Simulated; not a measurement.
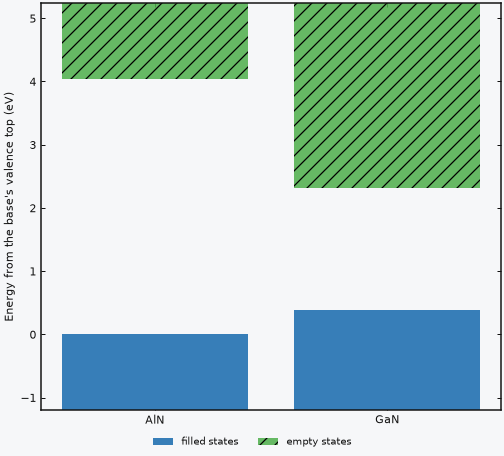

Band line-up at the interface of AlN(100) with a film of GaN(100) strained to its plane (in-plane strains −2.7 and −4.3 %); bulk band edges are aligned through the mean electrostatic potential of the relaxed stack. Method: DFT PBE, scalar-relativistic, plane waves, PAW.

What are the offsets and the type of line-up?

Going from AlN to GaN, the valence top moves by 0.38 eV and the conduction bottom by −1.71 eV. The line-up is type I (straddling): both edges of GaN lie inside the gap of AlN, so electrons and holes both collect in GaN.

What are the two gaps?

The gap of AlN is 4.03 eV and that of the strained GaN 1.94 eV.

Semilocal gaps are too small, which bears most on the conduction side.
